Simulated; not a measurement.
## Single-point calculation, with input and output: CHSiZn

CHSiZn, multiplicity 2, computed with UKS r2SCAN-D4/def2-TZVPP.

The geometry comes from this level: PBE0-D4/def2-TZVP.

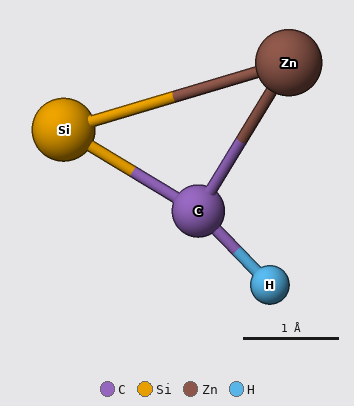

Fig. 1: The input geometry (ball-and-stick view, seen at a tilt). Sticks mark near contacts. Bond lengths as drawn: C–H 1.08 Å, C–Si 1.66 Å, C–Zn 2.07 Å and Si–Zn 2.72 Å.

The input:
```yaml
crystal:
  periodic: [false, false, false]
  atoms:
    - {symbol: C, position_ang: [0.307428, 0.249940, -0.228907]}
    - {symbol: Si, position_ang: [1.157238, -0.946434, 0.557103]}
    - {symbol: Zn, position_ang: [-1.510011, -0.410375, 0.509885]}
    - {symbol: H, position_ang: [0.045345, 1.106860, -0.838071]}
basis:
  gaussian: {orbitals: def2-TZVPP}
magnetization: {spin_polarized: true, initial_magnetization: 1}
hamiltonian: {xc: r2scan, dispersion: d4}
```

Launch command:
```bash
dft run in.yaml --threads 2 --pin off --events-out ev --progress --plain --max-ram 4352MiB
```

Output:
```
Functional definition: r2SCAN
  name "r2SCAN"
  cite "Furness, Kaplan, Ning, Perdew & Sun, J. Phys. Chem. Lett. 11, 8208 (2020) doi:10.1021/acs.jpclett.0c02405"
  cite "Furness, Kaplan, Ning, Perdew & Sun, J. Phys. Chem. Lett. 11, 9248 (2020) doi:10.1021/acs.jpclett.0c03077"
  parent r2scan
  parameter k0 = 0.174
  parameter k1 = 0.065
  parameter a1 = 4.9479
  exchange = r2scan_x(k0 = k0, k1 = k1, a1 = a1)
  correlation = r2scan_c
1026 factors; their error is unknown
mean field evaluation 1: about -57327.3654 eV, gradient 6.4e1 eV
mean field evaluation 2: about -57212.4350 eV, gradient 1.3e2 eV
mean field evaluation 4: about -57343.9069 eV, gradient 2.0e1 eV
mean field evaluation 8: about -57346.5221 eV, gradient 2.2e-1 eV
mean field evaluation 16: about -57346.4931 eV, gradient 6.0e-3 eV
mean field -57346.49313593 eV, -2107.4447518962 hartree, gradient 6.9e-5 eV, S^2 0.756903; 0 other end points of the search recorded, 0 dependent functions left out
reference -57346.49315102 eV, -2107.4447524507 hartree; 26, 25 occupied and 125, 126 virtual orbitals, 1026 factors
Total energy: -57346.51219770 eV, -2107.4454524032 hartree
```

Key numbers:

| quantity | value |
| --- | --- |
| outcome | converged |
| total energy | −57346.5122 eV |
| mean-field energy | −57346.4932 eV |
| dispersion energy | −0.0190 eV |
| ⟨S²⟩ | 0.757 |
| SCF solution under orbital rotations | stable |
| hardware | 2 threads of Arm Neoverse V2, 95 GiB of memory available, shared host |
| wall time | 8.5 s (CPU time 16 s) |
| peak memory | 0.24 GiB |
